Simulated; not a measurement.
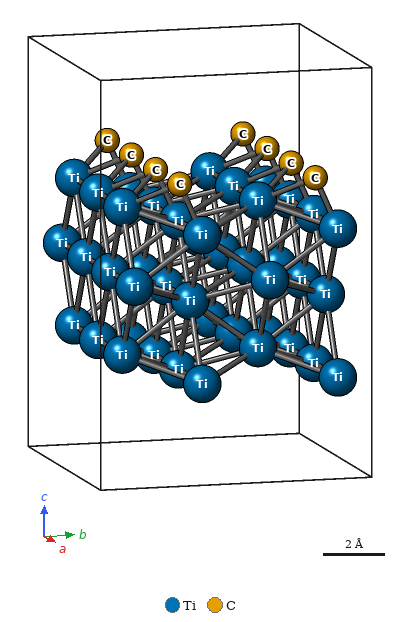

Figure 1. The structure as given in the input (ball-and-stick view of the 3 × 2 repeat of the cell, with the vacuum cut short, seen slightly off an axis). An atom can appear more than once, as a periodic image.

# Run report: Ti₆C, geometry relaxation (part 1 of 2)

Ti₆C (slab, 7 atoms in the cell), computed with DFT PBE, scalar-relativistic, plane waves, PAW, PAW set soft_1, no spin polarisation.

The structure derives from an entry of the Crystallography Open Database. The input holds or restrains some coordinates. Forces given for the steps count only the free coordinates.

**Input file**
```yaml
crystal:
  lattice:
    - [2.9381632086, 0.0, 0.0]
    - [0.0, 4.6504654178, 0.0]
    - [0.0, 0.0, 21.2842240647]
  atoms:
    - { symbol: Ti, position: [0.0, 0.75, 0.1879326203] }
    - { symbol: Ti, position: [0.5, 0.25, 0.2277825419] }
    - { symbol: Ti, position: [0.5, 0.75, 0.3074823851] }
    - { symbol: Ti, position: [0.0, 0.25, 0.3461291958] }
    - { symbol: Ti, position: [0.0, 0.75, 0.4220680041] }
    - { symbol: Ti, position: [0.5, 0.25, 0.4596937166] }
    - { symbol: C, position: [1.0, 0.5833333333, 0.5038578823] }
basis:
  ecutwfc: 420
kpoints:
  mp_grid: { grid: [9, 6, 1] }
hamiltonian:
  xc: pbe
  pseudopotentials: { kind: paw, paw: { folder: soft_1 } }
scf:
  occupations: { method: gaussian, width: 0.1 }
output:
  forces: true
  eigenvalues: true
relax:
  adjacent_minimum: "off"
  f_tol: 0.025
  max_steps: 16
  constraints: [{ sites: [0, 1, 2, 3, 4, 5] }, { sites: [6], fix: xy }]
efield:
  axis: 3
  dipole_correction: true
  ramp_width: 0.04
```

Run on 2 threads of Arm Neoverse V2, 24 GiB of memory available, shared host.

Command:
```bash
dft run input.yaml --threads 2 --pin off --max-ram 6144MiB --backend cpu --events-out ev --progress --plain --runs-dir out
```

**The program's output**
```
Engine: dft, aarch64-unknown-linux-gnu
Pseudopotentials: kind: paw
Pseudopotential: Ti, paw, valence charge 12, recommended cutoff 420 eV (normal), [file]
Pseudopotential: C, paw, valence charge 4, recommended cutoff 420 eV (normal), [file]
Functional definition: PBE
  parameter kappa = 0.804
  parameter beta = 0.06672455060314922
  exchange = pbe_x(kappa = kappa, mu = beta*pi^2/3)
  correlation = pbe_c(beta = beta)
Crystal: 7 atoms, lattice volume = 290.824 Å³
Basis set: ecut = 420 eV, 5681 PW (Γ), exchange–correlation on 40×64×288 points (8 copies of the dense FFT grid, shifted against one another)
Bands: 46, of which v1, the nominal top of the filled ones, is band 38 counted from 1 (37 counted from 0)
Symmetry: 2 space group operations
Space group: Pm (ITA 6), of the structure as read, at distance tolerance 6.6e-5 Å
k-points: 20 of 54 (time reversal used)
Non-local potential: Ti, projectors of the file, l = 0: 3, l = 1: 2, l = 2: 3, l = 3: 1
Non-local potential: C, projectors of the file, l = 0: 2, l = 1: 2, l = 2: 1
PAW form: soft (Blöchl's): semilocal exchange-correlation on the pseudo side does not see the compensation charge
PAW one-centre angular grid: Ti, 590 points (default); XC on 64 Gauss nodes
PAW one-centre angular grid: C, 110 points (default); XC on 64 Gauss nodes
Initial density: superposition of atomic densities (neutral atoms: chi_scale 0, normalization atom)
Initial wavefunctions: pseudopotential atomic-orbital guess
Functional: x = pbe(κ = 0.804, μ = 0.2195149727645171), c = pbe(β = 0.06672455060314922)
SCF iter   1: F=—  HF=-15249.724693 eV  |F-HF|=—  |Δ(HF+E_count)|=         —  Δρ=6.62e-2  dr2=1.01e2  ethr=3.10e-3  p=-0.000 e·Å  D=-8.65e-8 V/Å  ΔV_dip=0.00 eV  dr2_dipole=3.27e1  V_vac-E_F(+/−)=8.27/8.27 eV  ⟨swp⟩=10.2  Hψ=4708  notcnv=0
efield: sawtooth ramp at fractional position 0.8259 (placed from the atoms, in the widest stretch of the axis that holds none; the zero of the levels goes with the place), width 0.0400; the density the first Hamiltonian is built on has a dipole p = -0.000 e·Å; the dipole correction subtracts the counter field D = -8.65e-8 V/Å, which shifts the + side's vacuum level by +0.00 eV against the − side's; the planar-averaged density in the ramp window peaks in size at 3.6e-7 e/Å³
preconditioner: auto → LDOS  [metal: Δε(μ)=0.003 eV  Ē_g=3.349 eV  σ=0.100 eV  W_gap=0.02  n_scr=42 (ndim 8)  ℏωp=11.5 eV  f_vac=0.523  D(μ)=11.11/eV (n_scr^D=88)  β→1.0]
SCF iter   2: F=—  HF=-15247.356143 eV  |F-HF|=—  |Δ(HF+E_count)|=    2.37e0  Δρ=7.22e-2  dr2=9.12e1  ethr=3.10e-3  p=-0.322 e·Å  D=-2.01e-1 V/Å  ΔV_dip=4.27 eV  dr2_dipole=4.37e1  V_vac-E_F(+/−)=5.81/1.54 eV  ⟨swp⟩=7.3  Hψ=3223  notcnv=0  defer=33
SCF iter   3: F=—  HF=-15243.807384 eV  |F-HF|=—  |Δ(HF+E_count)|=    3.55e0  Δρ=1.75e-2  dr2=3.08e0  ethr=3.10e-3  p=-0.109 e·Å  D=-6.79e-2 V/Å  ΔV_dip=1.45 eV  dr2_dipole=7.15e-1  V_vac-E_F(+/−)=6.24/4.80 eV  ⟨swp⟩=5.6  Hψ=2532  notcnv=0  defer=18
SCF iter   4: F=—  HF=-15243.697283 eV  |F-HF|=—  |Δ(HF+E_count)|=   1.10e-1  Δρ=5.94e-3  dr2=3.31e-1  ethr=3.10e-3  p=-0.131 e·Å  D=-8.14e-2 V/Å  ΔV_dip=1.73 eV  dr2_dipole=8.37e-2  V_vac-E_F(+/−)=5.98/4.25 eV  ⟨swp⟩=3.2  Hψ=1305  notcnv=0  defer=19
SCF iter   5: F=—  HF=-15243.689400 eV  |F-HF|=—  |Δ(HF+E_count)|=   7.88e-3  Δρ=2.38e-3  dr2=8.88e-2  ethr=4.36e-4  p=-0.161 e·Å  D=-1.00e-1 V/Å  ΔV_dip=2.13 eV  dr2_dipole=3.98e-2  V_vac-E_F(+/−)=5.97/3.83 eV  ⟨swp⟩=2.9  Hψ=1364  notcnv=0  defer=21
SCF iter   6: F=—  HF=-15243.689874 eV  |F-HF|=—  |Δ(HF+E_count)|=   4.75e-4  Δρ=1.18e-3  dr2=2.87e-2  ethr=1.17e-4  p=-0.161 e·Å  D=-1.00e-1 V/Å  ΔV_dip=2.13 eV  dr2_dipole=1.06e-2  V_vac-E_F(+/−)=5.94/3.81 eV  ⟨swp⟩=1.9  Hψ=1110  notcnv=0  defer=20
SCF iter   7: F=—  HF=-15243.689566 eV  |F-HF|=—  |Δ(HF+E_count)|=   3.08e-4  Δρ=3.36e-4  dr2=1.36e-3  ethr=3.78e-5  p=-0.161 e·Å  D=-1.00e-1 V/Å  ΔV_dip=2.13 eV  dr2_dipole=2.92e-4  V_vac-E_F(+/−)=5.94/3.80 eV  ⟨swp⟩=1.8  Hψ=951  notcnv=0  defer=20
SCF iter   8: F=—  HF=-15243.690092 eV  |F-HF|=—  |Δ(HF+E_count)|=   5.25e-4  Δρ=1.52e-4  dr2=1.32e-4  ethr=1.80e-6  p=-0.162 e·Å  D=-1.01e-1 V/Å  ΔV_dip=2.14 eV  dr2_dipole=1.50e-6  V_vac-E_F(+/−)=5.93/3.78 eV  ⟨swp⟩=2.0  Hψ=1201  notcnv=0  defer=20
SCF iter   9: F=—  HF=-15243.690119 eV  |F-HF|=—  |Δ(HF+E_count)|=   2.70e-5  Δρ=5.49e-5  dr2=1.83e-5  ethr=1.74e-7  p=-0.163 e·Å  D=-1.01e-1 V/Å  ΔV_dip=2.16 eV  dr2_dipole=7.30e-6  V_vac-E_F(+/−)=5.93/3.77 eV  ⟨swp⟩=2.2  Hψ=1207  notcnv=0  defer=20
SCF iter  10: F=-15243.690126 eV  HF=-15243.690126 eV  |F-HF|=5.78e-7  |Δ(HF+E_count)|=   7.30e-6  Δρ=2.57e-5  dr2=2.56e-6  ethr=2.06e-8  p=-0.164 e·Å  D=-1.02e-1 V/Å  ΔV_dip=2.17 eV  dr2_dipole=6.13e-7  V_vac-E_F(+/−)=5.93/3.76 eV  ⟨swp⟩=20.2  Hψ=4766  notcnv=0
SCF 1 converged in 10 iterations: F = -15243.690126 eV  dr2 = 2.56e-6
  greatest PAW one-centre occupation: 0.999 electrons in one spin orbital (limit 2), on the Ti atom at site 2 (counted from 0), in its partial waves of l = 0
relax step   1: F+E_penalty+E_count = -15243.69012643 eV  Δ(F+E_penalty+E_count) = +0.000e0 eV  max|allowed force component| = 1.310e0 eV/Å  Δτ_max = 0.0000 Å  (10 SCF iters, dr2 threshold 1.56e-5 eV, accepted)
Initial density: handed on by an earlier stage of this run
Initial wavefunctions: those handed on with the density
iter 1 solved again at ethr=7.29e-4 eV; its pass at ethr=3.10e-3 eV (dr2=5.54e-1 eV) is discarded
SCF iter   1: F=—  HF=-15243.754297 eV  |F-HF|=—  |Δ(HF+E_count)|=         —  Δρ=5.01e-3  dr2=5.70e-1  ethr=7.29e-4  p=-0.164 e·Å  D=-1.02e-1 V/Å  ΔV_dip=2.17 eV  dr2_dipole=1.93e-1  V_vac-E_F(+/−)=5.95/3.78 eV  ⟨swp⟩=1.0  Hψ=2400  notcnv=0  defer=15
efield: sawtooth ramp at fractional position 0.8259 (handed on by an earlier solve), width 0.0400; the density the first Hamiltonian is built on has a dipole p = -0.164 e·Å; the dipole correction subtracts the counter field D = -1.02e-1 V/Å, which shifts the + side's vacuum level by +2.17 eV against the − side's; the planar-averaged density in the ramp window peaks in size at 1.8e-6 e/Å³
preconditioner: auto → LDOS  [metal: Δε(μ)=0.010 eV  Ē_g=2.735 eV  σ=0.100 eV  W_gap=0.06  n_scr=42 (ndim 8)  ℏωp=11.5 eV  f_vac=0.542  D(μ)=9.58/eV (n_scr^D=56)  β→1.0]
SCF iter   2: F=—  HF=-15243.739846 eV  |F-HF|=—  |Δ(HF+E_count)|=   1.45e-2  Δρ=2.26e-3  dr2=2.90e-2  ethr=7.29e-4  p=-0.155 e·Å  D=-9.67e-2 V/Å  ΔV_dip=2.06 eV  dr2_dipole=1.72e-3  V_vac-E_F(+/−)=5.82/3.76 eV  ⟨swp⟩=2.0  Hψ=1180  notcnv=0  defer=15
SCF iter   3: F=—  HF=-15243.738744 eV  |F-HF|=—  |Δ(HF+E_count)|=   1.10e-3  Δρ=6.96e-4  dr2=4.58e-3  ethr=3.81e-5  p=-0.160 e·Å  D=-9.94e-2 V/Å  ΔV_dip=2.12 eV  dr2_dipole=6.88e-4  V_vac-E_F(+/−)=5.87/3.76 eV  ⟨swp⟩=2.3  Hψ=1237  notcnv=0  defer=15
SCF iter   4: F=—  HF=-15243.738396 eV  |F-HF|=—  |Δ(HF+E_count)|=   3.48e-4  Δρ=1.46e-4  dr2=2.60e-4  ethr=6.03e-6  p=-0.159 e·Å  D=-9.86e-2 V/Å  ΔV_dip=2.10 eV  dr2_dipole=1.04e-4  V_vac-E_F(+/−)=5.86/3.76 eV  ⟨swp⟩=2.1  Hψ=1193  notcnv=0  defer=15
SCF iter   5: F=-15243.738385 eV  HF=-15243.738385 eV  |F-HF|=4.56e-7  |Δ(HF+E_count)|=   1.15e-5  Δρ=4.48e-5  dr2=7.63e-6  ethr=1.32e-7  p=-0.159 e·Å  D=-9.88e-2 V/Å  ΔV_dip=2.10 eV  dr2_dipole=1.69e-7  V_vac-E_F(+/−)=5.86/3.76 eV  ⟨swp⟩=11.1  Hψ=4226  notcnv=0
SCF 2 converged in 5 iterations: F = -15243.738385 eV  dr2 = 7.63e-6
relax step   2: F+E_penalty+E_count = -15243.73838517 eV  Δ(F+E_penalty+E_count) = -4.826e-2 eV  max|allowed force component| = 6.982e-1 eV/Å  Δτ_max = 0.0479 Å  (5 SCF iters, dr2 threshold 1.00e-4 eV, accepted)
iter 1 solved again at ethr=8.68e-4 eV; its pass at ethr=3.10e-3 eV (dr2=6.60e-1 eV) is discarded
SCF iter   1: F=—  HF=-15243.777935 eV  |F-HF|=—  |Δ(HF+E_count)|=         —  Δρ=5.70e-3  dr2=6.81e-1  ethr=8.68e-4  p=-0.159 e·Å  D=-9.88e-2 V/Å  ΔV_dip=2.10 eV  dr2_dipole=2.18e-1  V_vac-E_F(+/−)=5.88/3.78 eV  ⟨swp⟩=1.0  Hψ=2408  notcnv=0  defer=16
efield: sawtooth ramp at fractional position 0.8259 (handed on by an earlier solve), width 0.0400; the density the first Hamiltonian is built on has a dipole p = -0.159 e·Å; the dipole correction subtracts the counter field D = -9.88e-2 V/Å, which shifts the + side's vacuum level by +2.10 eV against the − side's; the planar-averaged density in the ramp window peaks in size at 1.6e-6 e/Å³
preconditioner: auto → LDOS  [metal: Δε(μ)=0.011 eV  Ē_g=2.748 eV  σ=0.100 eV  W_gap=0.06  n_scr=42 (ndim 8)  ℏωp=11.5 eV  f_vac=0.544  D(μ)=8.68/eV (n_scr^D=54)  β→1.0]
SCF iter   2: F=—  HF=-15243.765224 eV  |F-HF|=—  |Δ(HF+E_count)|=   1.27e-2  Δρ=4.43e-3  dr2=2.56e-1  ethr=8.68e-4  p=-0.149 e·Å  D=-9.29e-2 V/Å  ΔV_dip=1.98 eV  dr2_dipole=6.13e-2  V_vac-E_F(+/−)=5.73/3.75 eV  ⟨swp⟩=2.4  Hψ=1324  notcnv=0  defer=16
SCF iter   3: F=—  HF=-15243.755421 eV  |F-HF|=—  |Δ(HF+E_count)|=   9.80e-3  Δρ=7.89e-4  dr2=1.17e-2  ethr=3.37e-4  p=-0.153 e·Å  D=-9.50e-2 V/Å  ΔV_dip=2.02 eV  dr2_dipole=3.77e-3  V_vac-E_F(+/−)=5.78/3.76 eV  ⟨swp⟩=1.9  Hψ=1169  notcnv=0  defer=17
SCF iter   4: F=—  HF=-15243.755504 eV  |F-HF|=—  |Δ(HF+E_count)|=   8.28e-5  Δρ=1.32e-4  dr2=2.85e-4  ethr=1.54e-5  p=-0.153 e·Å  D=-9.49e-2 V/Å  ΔV_dip=2.02 eV  dr2_dipole=1.06e-4  V_vac-E_F(+/−)=5.78/3.76 eV  ⟨swp⟩=2.0  Hψ=1197  notcnv=0  defer=17
SCF iter   5: F=-15243.755487 eV  HF=-15243.755499 eV  |F-HF|=1.21e-5  |Δ(HF+E_count)|=   4.38e-6  Δρ=4.11e-5  dr2=1.37e-5  ethr=4.01e-8  p=-0.153 e·Å  D=-9.50e-2 V/Å  ΔV_dip=2.02 eV  dr2_dipole=3.85e-6  V_vac-E_F(+/−)=5.78/3.76 eV  ⟨swp⟩=11.7  Hψ=4411  notcnv=0
SCF 3 converged in 5 iterations: F = -15243.755487 eV  dr2 = 1.37e-5
relax step   3: F+E_penalty+E_count = -15243.75548712 eV  Δ(F+E_penalty+E_count) = -1.710e-2 eV  max|allowed force component| = 4.081e-2 eV/Å  Δτ_max = 0.0509 Å  (5 SCF iters, dr2 threshold 3.05e-5 eV, accepted)
SCF iter   1: F=—  HF=-15243.755145 eV  |F-HF|=—  |Δ(HF+E_count)|=         —  Δρ=3.28e-4  dr2=2.51e-3  ethr=2.36e-5  p=-0.153 e·Å  D=-9.50e-2 V/Å  ΔV_dip=2.02 eV  dr2_dipole=8.73e-4  V_vac-E_F(+/−)=5.78/3.75 eV  ⟨swp⟩=1.0  Hψ=1240  notcnv=0
efield: sawtooth ramp at fractional position 0.8259 (handed on by an earlier solve), width 0.0400; the density the first Hamiltonian is built on has a dipole p = -0.153 e·Å; the dipole correction subtracts the counter field D = -9.50e-2 V/Å, which shifts the + side's vacuum level by +2.02 eV against the − side's; the planar-averaged density in the ramp window peaks in size at 1.7e-6 e/Å³
preconditioner: auto → LDOS  [metal: Δε(μ)=0.019 eV  Ē_g=2.725 eV  σ=0.100 eV  W_gap=0.11  n_scr=42 (ndim 8)  ℏωp=11.5 eV  f_vac=0.544  D(μ)=10.21/eV (n_scr^D=64)  β→1.0]
SCF iter   2: F=—  HF=-15243.755083 eV  |F-HF|=—  |Δ(HF+E_count)|=   6.18e-5  Δρ=1.45e-4  dr2=1.09e-4  ethr=3.30e-6  p=-0.153 e·Å  D=-9.52e-2 V/Å  ΔV_dip=2.03 eV  dr2_dipole=3.70e-6  V_vac-E_F(+/−)=5.78/3.76 eV  ⟨swp⟩=1.0  Hψ=1080  notcnv=0
SCF iter   3: F=—  HF=-15243.755086 eV  |F-HF|=—  |Δ(HF+E_count)|=   3.16e-6  Δρ=5.12e-5  dr2=2.15e-5  ethr=1.43e-7  p=-0.153 e·Å  D=-9.51e-2 V/Å  ΔV_dip=2.02 eV  dr2_dipole=2.51e-6  V_vac-E_F(+/−)=5.78/3.76 eV  ⟨swp⟩=2.0  Hψ=1181  notcnv=0
SCF iter   4: F=—  HF=-15243.755554 eV  |F-HF|=—  |Δ(HF+E_count)|=   4.68e-4  Δρ=1.11e-5  dr2=1.10e-6  ethr=2.83e-8  p=-0.153 e·Å  D=-9.52e-2 V/Å  ΔV_dip=2.03 eV  dr2_dipole=3.24e-7  V_vac-E_F(+/−)=5.78/3.76 eV  ⟨swp⟩=2.0  Hψ=1187  notcnv=0
SCF iter   5: F=-15243.755554 eV  HF=-15243.755554 eV  |F-HF|=7.69e-8  |Δ(HF+E_count)|=   1.01e-7  Δρ=3.85e-6  dr2=5.53e-8  ethr=1.32e-10  p=-0.153 e·Å  D=-9.52e-2 V/Å  ΔV_dip=2.03 eV  dr2_dipole=2.99e-10  V_vac-E_F(+/−)=5.78/3.76 eV  ⟨swp⟩=9.0  Hψ=3755  notcnv=0
SCF 4 converged in 5 iterations: F = -15243.755554 eV  dr2 = 5.53e-8
relax step   4: F+E_penalty+E_count = -15243.75555408 eV  Δ(F+E_penalty+E_count) = -6.696e-5 eV  max|allowed force component| = 7.689e-5 eV/Å  Δτ_max = 0.0026 Å  (5 SCF iters, accepted)
```

The PBE relaxation behind this (7 atoms in its input) took 54 s of wall time on 2 threads of Arm Neoverse V2. The machine was shared, so the time is rough. The program was a development build.
